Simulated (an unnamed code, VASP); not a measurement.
# CuI: VASP beside the unnamed code

Aim: how closely do two programs agree when they are given the same cell, functional and k mesh? The cell comes out of the VASP series on this material, whose earlier steps may have relaxed, scaled or displaced it; both programs get it as it stands.

Main program and level: unnamed code; plane waves, with VASP 6.6.1 beside it; relaxation of cell and atoms at PBEsol with D3(BJ) and relaxation of cell and atoms at LDA, DFT+U.

## (1) Starting point

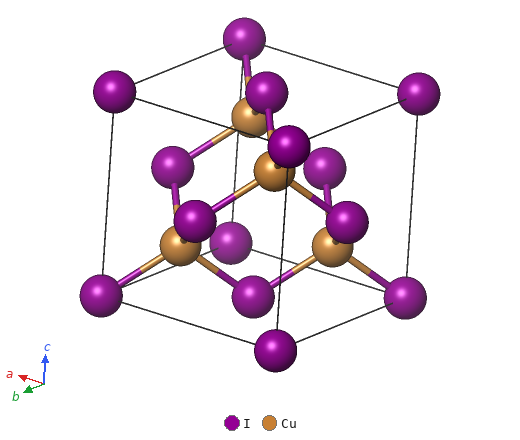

The cell as given, from a free direction (iodine purple, copper orange). This picture shows the conventional cell, with its axes. Bonds to atoms that aren't drawn are left out. Some periodic images of atoms are drawn too.

## (2) the unnamed code: relaxation of cell and atoms, PBEsol with D3(BJ)

The unnamed code runs on its default PAW (the set named soft_2) files.

The relaxed volume is the usual yardstick between codes: its relative difference is about their pressure difference at one cell divided by the bulk modulus.

input.yaml reads:

```yaml
crystal:
  lattice:
    - [0.0, 2.9320290083, 2.9320290083]
    - [2.9320290083, 0.0, 2.9320290083]
    - [2.9320290083, 2.9320290083, 0.0]
  atoms:
    - { symbol: I, position: [0.0, 0.0, 0.0] }
    - { symbol: Cu, position: [0.75, 0.75, 0.75] }
hamiltonian:
  xc: pbesol
  pseudopotentials: { kind: paw }
  dispersion: d3bj
kpoints:
  mp_grid: { grid: [6, 6, 6] }
scf:
  occupations: { method: gaussian, width: 0.03 }
relax:
  f_tol: 0.01
  max_steps: 60
  cell: { stress_tol: 0.05 }
output:
  forces: true
  stress: true
```

The run is started by

```bash
$ dft run input.yaml --threads 4 --pin off --max-ram 9216MiB --backend cpu --events-out ev --progress --plain --runs-dir out
```

Numbers of over 12 decimals in the logs are rounded to 6 here.

Output:

```text
Engine: dft, aarch64-unknown-linux-gnu
Pseudopotentials: kind: paw
Pseudopotential: I, paw, valence charge 17, recommended cutoff 420 eV (normal), I.paw
Pseudopotential: Cu, paw, valence charge 19, recommended cutoff 420 eV (normal), Cu.paw
Functional definition: PBEsol
  exchange = pbesol_x
  correlation = pbesol_c
Crystal: 2 atoms, lattice volume = 50.412 Å³
Basis set: ecut = 420 eV, 965 PW (Γ), exchange–correlation on 60×60×60 points (8 copies of the dense FFT grid, shifted against one another)
Bands: 22, of which v1, the nominal top of the filled ones, is band 18 counted from 1 (17 counted from 0)
Symmetry: 24 space group operations
Space group: F-43m (ITA 216), of the structure as read, at distance tolerance 3.7e-5 Å
k-points: 16 of 216 (time reversal used)
Non-local potential: I, projectors of the file, l = 0: 2, l = 1: 2, l = 2: 2, l = 3: 2
Non-local potential: Cu, projectors of the file, l = 0: 3, l = 1: 2, l = 2: 3, l = 3: 1
PAW form: soft (Blöchl's): semilocal exchange-correlation on the pseudo side does not see the compensation charge
PAW frozen core: I, regenerated for the run's functional, and the local potential with it (the file was generated under x = pbe(κ = 0.804, μ = 0.219515), c = pbe(β = 0.066725))
PAW frozen core: Cu, regenerated for the run's functional, and the local potential with it (the file was generated under x = pbe(κ = 0.804, μ = 0.219515), c = pbe(β = 0.066725))
PAW one-centre angular grid: I, 590 points (default); XC on 64 Gauss nodes
PAW one-centre angular grid: Cu, 590 points (default); XC on 64 Gauss nodes
Initial density: superposition of atomic densities (neutral atoms: chi_scale 0, normalization atom), corrected by the library's trained network
Initial wavefunctions: pseudopotential atomic-orbital guess
Functional: x = pbesol(κ = 0.804, μ = 0.123457), c = pbesol(β = 0.046)
SCF iter   1: F=—  HF=-14021.985611 eV  |F-HF|=—  |Δ(HF+E_count)|=         —  Δρ=9.24e-3  dr2=2.50e-2  ethr=1.77e-3  ⟨swp⟩=6.1  Hψ=1718  notcnv=0
preconditioner: auto → none  [insulator: Δε(μ)=1.197 eV  Ē_g=9.360 eV  σ=0.030 eV  W_gap=1.00  n_scr=14 (ndim 8)  ℏωp=22.2 eV  f_vac=0.149  D(μ)=0.00/eV (n_scr^D=0)  ε∞_Penn≈6.6]
SCF iter   2: F=—  HF=-14021.990979 eV  |F-HF|=—  |Δ(HF+E_count)|=   5.37e-3  Δρ=1.22e-2  dr2=4.83e-2  ethr=6.94e-5  ⟨swp⟩=2.6  Hψ=846  notcnv=0
SCF iter   3: F=—  HF=-14021.978968 eV  |F-HF|=—  |Δ(HF+E_count)|=   1.20e-2  Δρ=1.72e-3  dr2=8.08e-4  ethr=6.94e-5  ⟨swp⟩=2.1  Hψ=672  notcnv=0
SCF iter   4: F=—  HF=-14021.978915 eV  |F-HF|=—  |Δ(HF+E_count)|=   5.33e-5  Δρ=3.62e-4  dr2=3.29e-5  ethr=2.24e-6  ⟨swp⟩=2.0  Hψ=536  notcnv=0
SCF iter   5: F=—  HF=-14021.978925 eV  |F-HF|=—  |Δ(HF+E_count)|=   1.03e-5  Δρ=4.11e-5  dr2=4.73e-7  ethr=9.14e-8  ⟨swp⟩=2.1  Hψ=451  notcnv=0
SCF iter   6: F=-14021.978925 eV  HF=-14021.978925 eV  |F-HF|=2.16e-9  |Δ(HF+E_count)|=   2.87e-7  Δρ=6.94e-6  dr2=2.89e-8  ethr=2.78e-10  ⟨swp⟩=5.1  Hψ=1398  notcnv=0
SCF 1 converged in 6 iterations: F = -14021.978925 eV  dr2 = 2.89e-8
  greatest PAW one-centre occupation: 1.000 electrons in one spin orbital (limit 2), on the Cu atom at site 1 (counted from 0), in its partial waves of l = 0
relax step   1: F+E_penalty+E_count = -14021.97892464 eV  Δ(F+E_penalty+E_count) = +0.000e0 eV  max|allowed force component| = 6.476e-17 eV/Å  Δτ_max = 0.0000 Å  P = -0.083 GPa  Ω = 50.412 Å³  (6 SCF iters, dr2 threshold 1.00e-7 eV, accepted)
[...]
relax step   2: F+E_penalty+E_count = -14021.97896605 eV  Δ(F+E_penalty+E_count) = -4.142e-5 eV  max|allowed force component| = 1.272e-17 eV/Å  Δτ_max = 0.0000 Å  P = -0.005 GPa  Ω = 50.341 Å³  energy of the carried Pulay correction = +2.192e-5 eV  (5 SCF iters, dr2 threshold 1.73e-8 eV, accepted)
[...]
relax step   3: F+E_penalty+E_count = -14021.97895847 eV  Δ(F+E_penalty+E_count) = +7.578e-6 eV  max|allowed force component| = 1.272e-17 eV/Å  Δτ_max = 0.0000 Å  P = -0.005 GPa  Ω = 50.341 Å³  stress off target by 5.19e-3 GPa  SCF on the basis re-selected at this cell (its energy is not comparable with the rows above)  (4 SCF iters)
basis re-selected at this cell: Δ(F+E_penalty+E_count) = +7.578e-6 eV, ΔP = -0.000 GPa vs the last step (what re-selecting the basis moved, of the pressure what is left beyond the Pulay correction that the steps carried, after the strain that the cell walked since its last selection, with what the two solves' SCF thresholds leave and, on support functions, any second-order correction that the steps lacked; it is no m [...]
SCF converged after 4 iterations
Free energy (F): -14021.978958 eV
Harris-Foulkes:  -14021.978958 eV  (|F-HF|=3.64e-12)
Internal energy: -14021.978958 eV  (E = F + TS)
E sigma→0 (E₀):  -14021.978958 eV
Fermi energy:    10.203024 eV
--- Per-component energies (eV) ---
  E_band       = -828.940715
  E_kinetic    = 491.544988
  E_local      = -7378.941284  (includes V_loc(G=0)·N_el)
  E_nonlocal   = 315.695520
  E_hartree    = 3436.203807
  E_xc         = -214.873755
  E_vxc        = -242.185759  (∫ρ·V_xc dr)
  E_paw        = -6374.447659  (= ΣΔE_a)
  E_vpaw       = -887.461897  (= ΣTr[D̂ρ^β])
  E_aug_tail   = 0.000295  (compensation charges beyond the density's cutoff)
  E_ewald      = -4297.073014
  E_disp       = -0.706200  (pairwise vdW)
  E_core_change = 0.618344  (= ΣΔE_core)
  E_smearing   = -0.000000  (= −TS)
  E_closure    = -0.000000  (closes the sum)
  Σ components = -14021.978958   (vs F -14021.978958, Δ=0.00e0)
--- Forces (eV/Å), atoms counted from 1 ---
  atom   1  I      0.00000000     0.00000000     0.00000000
  atom   2  Cu     0.00000000     0.00000000     0.00000000
  max |Σ_I F_I| component: 3.24e-17 eV/Å
--- Stress (GPa, compression-positive) ---
       -0.005192      -0.000000      -0.000000
       -0.000000      -0.005192       0.000000
       -0.000000       0.000000      -0.005192
  P = ⅓ Tr σ = -0.0052 GPa (-0.052 kbar)
--- Relaxed structure (2 steps of the walk, 2 accepted, 1 SCFs on fresh bases) ---
  F+E_penalty+E_count = -14021.97895847 eV   max|allowed force component| = 1.272e-17 eV/Å   (the final SCF, on the basis selected at the relaxed cell)
  cell:  # Å, volume = 50.3414 Å³
    - [0, 2.930658, 2.930658]
    - [2.930658, 0, 2.930658]
    - [2.930658, 2.930658, 0]
  atoms:
    - { symbol: I, position: [0, 0, 0] }
    - { symbol: Cu, position: [0.750000, 0.750000, 0.750000] }
```

Elapsed: 1.4 s, on 4 threads of Arm Neoverse V2, shared host; peak memory 0.35 GiB.

## (3) VASP: relaxation of cell and atoms, PBEsol with D3(BJ)

The same cell, functional, mesh and smearing now go to VASP, with its own data sets and cutoff.

Lines of VASP's logs that name or quote its potential files are left out.

INCAR reads:

```
SYSTEM = CuI
PREC = Accurate
ENCUT = 450
EDIFF = 1E-06
NELM = 100
ISMEAR = 0
SIGMA = 0.03
LREAL = .FALSE.
ALGO = Normal
GGA = PS
IVDW = 12
NBANDS = 15
LASPH = .TRUE.
LORBIT = 11
LWAVE = .FALSE.
LCHARG = .FALSE.
KPAR = 4
IBRION = 2
NSW = 50
ISIF = 3
EDIFFG = -0.006
```

POSCAR reads:

```
CuI
1.0
    0.0000000000      2.9320290083      2.9320290083
    2.9320290083      0.0000000000      2.9320290083
    2.9320290083      2.9320290083      0.0000000000
I Cu
1 1
Direct
    0.0000000000      0.0000000000      0.0000000000
    0.7500000000      0.7500000000      0.7500000000
```

KPOINTS reads:

```
Automatic mesh
0
Gamma
6 6 6
0 0 0
```

The projector-augmented-wave data sets are I and Cu (PBE family, release 64).

The run is started by

```bash
$ mpirun -np 4 vasp_std
```

Output:

```text
[banner, memory and clock lines left out]
running    4 mpi-ranks, on    1 nodes
 distrk:  each k-point on    1 cores,    4 groups
 distr:  one band on    1 cores,    1 groups

 POSCAR found type information on POSCAR I Cu
 POSCAR found :  2 types and       2 ions
|                                                                             |
|               ----> ADVICE to this user running VASP <----                  |
|                                                                             |
|     You enforced a specific xc type in the INCAR file but a different       |
|     [... a line on the potential file left out ...]
|     I HOPE YOU KNOW WHAT YOU ARE DOING!                                     |
|                                                                             |

 LDA part: xc-table for (Slater+PW92), standard interpolation
 POSCAR, INCAR and KPOINTS ok, starting setup
 FFT: planning ... GRIDC
 FFT: planning ... GRID_SOFT
 FFT: planning ... GRID
 WAVECAR not read
 entering main loop
       N       E                     dE             d eps       ncg     rms          rms(c)
DAV:   1     0.899117429728E+02    0.89912E+02   -0.69012E+03   480   0.114E+03
DAV:   2    -0.626809272652E+00   -0.90539E+02   -0.82790E+02   508   0.229E+02
DAV:   3    -0.651121785019E+01   -0.58844E+01   -0.58010E+01   620   0.624E+01
DAV:   4    -0.666914020748E+01   -0.15792E+00   -0.15785E+00   572   0.985E+00
DAV:   5    -0.667717048067E+01   -0.80303E-02   -0.80301E-02   742   0.252E+00    0.661E+00
DAV:   6    -0.657613129093E+01    0.10104E+00   -0.48444E+00   487   0.632E+01    0.431E+00
DAV:   7    -0.630585142080E+01    0.27028E+00   -0.11265E+00   543   0.385E+01    0.188E+00
DAV:   8    -0.630706854459E+01   -0.12171E-02   -0.74253E-02   758   0.514E+00    0.684E-01
DAV:   9    -0.630189382685E+01    0.51747E-02   -0.18013E-02   586   0.405E+00    0.254E-01
DAV:  10    -0.630200297427E+01   -0.10915E-03   -0.88465E-04   620   0.239E-01    0.203E-01
DAV:  11    -0.630190402966E+01    0.98945E-04   -0.32708E-04   644   0.601E-01    0.456E-02
DAV:  12    -0.630191373621E+01   -0.97065E-05   -0.12714E-04   776   0.212E-01    0.459E-02
DAV:  13    -0.630191425736E+01   -0.52115E-06   -0.47621E-06   578   0.157E-02
   1 F= -.70069432E+01 E0= -.70069432E+01  d E =-.700694E+01
[... from here on, the cycles between the ionic steps are left out ...]
   2 F= -.70067565E+01 E0= -.70067565E+01  d E =0.186769E-03
   3 F= -.70069006E+01 E0= -.70069006E+01  d E =0.426540E-04
   4 F= -.70069289E+01 E0= -.70069289E+01  d E =0.143254E-04
   5 F= -.70069361E+01 E0= -.70069361E+01  d E =0.719373E-05
   6 F= -.70069393E+01 E0= -.70069393E+01  d E =0.396615E-05
   7 F= -.70069410E+01 E0= -.70069410E+01  d E =0.221545E-05
   8 F= -.70069403E+01 E0= -.70069403E+01  d E =0.293190E-05
   9 F= -.70069407E+01 E0= -.70069407E+01  d E =0.253525E-05
  10 F= -.70069408E+01 E0= -.70069408E+01  d E =0.248027E-05
  11 F= -.70069835E+01 E0= -.70069835E+01  d E =-.427698E-04
  12 F= -.70069300E+01 E0= -.70069300E+01  d E =0.107413E-04
 curvature:  -0.93 expect dE=-0.133E-03 dE for cont linesearch -0.133E-03
 ZBRENT: interpolating
 opt :   1.1237  next Energy=    -7.006991 (dE=-0.507E-04)
 bond charge predicted
       N       E                     dE             d eps       ncg     rms          rms(c)
DAV:   1    -0.630095513507E+01   -0.22628E-02   -0.13543E-02   480   0.276E+00    0.240E-01
DAV:   2    -0.630041970269E+01    0.53543E-03   -0.78100E-03   480   0.285E+00    0.105E-01
DAV:   3    -0.630005155137E+01    0.36815E-03   -0.16051E-03   480   0.136E+00    0.429E-02
DAV:   4    -0.630001983178E+01    0.31720E-04   -0.98849E-05   633   0.101E-01    0.153E-02
DAV:   5    -0.630001833871E+01    0.14931E-05   -0.27205E-06   613   0.351E-02    0.134E-02
DAV:   6    -0.630001728413E+01    0.10546E-05   -0.45174E-07   261   0.153E-02    0.360E-03
DAV:   7    -0.630001719527E+01    0.88861E-07   -0.41026E-07   248   0.126E-02
  13 F= -.70069798E+01 E0= -.70069798E+01  d E =-.390218E-04
 curvature:  -0.06 expect dE=-0.563E-06 dE for cont linesearch -0.563E-06
 trial: gam= 0.00000 g(F)=  0.323E-46 g(S)=  0.102E-04 ort =-0.298E-04 (trialstep = 0.867E+00)
 search vector abs. value=  0.102E-04
 reached required accuracy - stopping structural energy minimisation
```

Parts of OUTCAR (step 3):

```text
ion  position               nearest neighbor table
   1  0.000  0.000  0.000-   2 2.54   2 2.54   2 2.54   2 2.54
   2  0.750  0.750  0.750-   1 2.54   1 2.54   1 2.54   1 2.54

  LATTYP: Found a face centered cubic cell.
 ALAT       =     5.8640580166

 Subroutine GETGRP returns: Found 24 space group operations
 (whereof 24 operations were pure point group operations)

The static configuration has the point symmetry T_d .

 Found     16 irreducible k-points:

   k-points           NKPTS =     16   k-points in BZ     NKDIM =     16   number of bands    NBANDS=     15

   dimension x,y,z NGX =    30 NGY =   30 NGZ =   30
   dimension x,y,z NGXF=    60 NGYF=   60 NGZF=   60

   ENCUT  =  450.0 eV  33.07 Ry    5.75 a.u.   7.17  7.17  7.17*2*pi/ulx,y,z

   NELECT =      18.0000    total number of electrons

 k-points in reciprocal lattice and weights: Automatic mesh
   0.00000000  0.00000000  0.00000000       0.005
   0.16666667  0.00000000  0.00000000       0.037
   0.33333333  0.00000000  0.00000000       0.037
   0.50000000  0.00000000  0.00000000       0.019
   0.16666667  0.16666667  0.00000000       0.028
   0.33333333  0.16666667  0.00000000       0.111
   0.50000000  0.16666667  0.00000000       0.111
  -0.33333333  0.16666667  0.00000000       0.111
  -0.16666667  0.16666667  0.00000000       0.056
[...]
-0.33333333  0.33333333  0.16666667       0.111
  -0.33333333  0.50000000  0.16666667       0.056

 Edisp (eV)   -0.70824

 average (electrostatic) potential at core
       1 -91.3195       2 -65.0002

 E-fermi :   5.6064

 k-point     1 :       0.0000    0.0000    0.0000
  band No.  band energies     occupation
    ...
      5       3.1176      2.00000
      6       3.1176      2.00000
      7       5.4599      2.00000
      8       5.4599      2.00000
      9       5.4599      2.00000
     10       6.7769      0.00000
     11      10.1662      0.00000
     12      10.1662      0.00000
     13      10.1662      0.00000
     14      13.6303      0.00000
    ...

 k-point     2 :       0.1667    0.0000    0.0000
  band No.  band energies     occupation
    ...
      5       3.1056      2.00000
      6       3.1056      2.00000
      7       4.3724      2.00000
      8       5.2100      2.00000
      9       5.2100      2.00000
     10       7.7153      0.00000
     11      10.3066      0.00000
     12      10.5659      0.00000
     13      10.5659      0.00000
     14      14.2177      0.00000
    ...

 k-point     3 :       0.3333    0.0000    0.0000
  band No.  band energies     occupation
    ...
      5       3.1174      2.00000
      6       3.1174      2.00000
      7       3.4830      2.00000
      8       4.7745      2.00000
      9       4.7745      2.00000
     10       7.7397      0.00000
     11      10.8273      0.00000
     12      10.8273      0.00000
     13      12.1184      0.00000
     14      14.0294      0.00000
    ...

 Edisp (eV)   -0.70696

  Total       0.01188     0.01188     0.01188     0.00000    -0.00000     0.00000
  in kB       0.37859     0.37859     0.37859     0.00000    -0.00000     0.00000
  external pressure =        0.38 kB  Pullay stress =        0.00 kB

  energy-cutoff  :      450.00
  volume of cell :       50.27
      direct lattice vectors                 reciprocal lattice vectors
    -0.000000000  2.929305565  2.929305565    -0.170688919  0.170688919  0.170688919
     2.929305565 -0.000000000  2.929305565     0.170688919 -0.170688919  0.170688919
     2.929305565  2.929305565  0.000000000     0.170688919  0.170688919 -0.170688919

 POSITION                                       TOTAL-FORCE (eV/Angst)
 -----------------------------------------------------------------------------------
      0.00000      0.00000      0.00000        -0.000000     -0.000000     -0.000000
      4.39396      4.39396      4.39396         0.000000      0.000000      0.000000
 -----------------------------------------------------------------------------------
    total drift:                               -0.000001     -0.000001     -0.000001

  FREE ENERGIE OF THE ION-ELECTRON SYSTEM (eV)
  ---------------------------------------------------
  free  energy   TOTEN  =        -7.0069797866 eV

  energy  without entropy=       -7.0069797866  energy(sigma->0) =       -7.00697979

 reached required accuracy - stopping structural energy minimisation

 total charge
# of ion       s       p       d       tot
------------------------------------------
    1        1.488   2.773   0.071   4.332
    2        0.367   0.332   9.319  10.018
--------------------------------------------------
tot          1.855   3.104   9.390  14.350

[... 3 further parts left out ...]
```

## (4) Comparison

Known differences besides the PAW data sets themselves: both relaxations stop at a tolerance, which leaves soft axes loose, and VASP keeps its plane-wave basis; the data sets hold 36 valence electrons in the unnamed code (default PAW (the set named soft_2) files) and 18 in VASP; the cutoff is 420 eV in the unnamed code and 450 eV in VASP; the unnamed code makes its cores anew for this functional, VASP keeps those of its PBE data sets; the unnamed code adds a Pulay correction to the stress that steers its cell, VASP none. Total energies have different zeros and are not compared.

The two programs side by side:

```csv
quantity,unnamed code,VASP,difference
volume (Å³),50.34,50.27,+0.14 %
"edge a after relaxation, in the typed setting (Å)",4.145,4.143,+0.05 %
```

The walks stopped with -0.01 GPa left in the unnamed code and 0.04 GPa in VASP; each walk ends within a tolerance, so the volume difference is uncertain by about these residues over the bulk modulus, most in soft cells.

(Continued in part 2 of 2.)

[Lines on the potential files, build, host, timing and source positions are cut from VASP's logs without a mark.]

[Logs are printed without paths, hosts, clocks, repeated set-up lines and the standing remarks that a program may print on its own settings, such as how far it seeks lower states.]

[Hosts, paths, dates, database ids (printed as entryN), source tags and the programs' standing remarks are cut or masked in the printed files.]
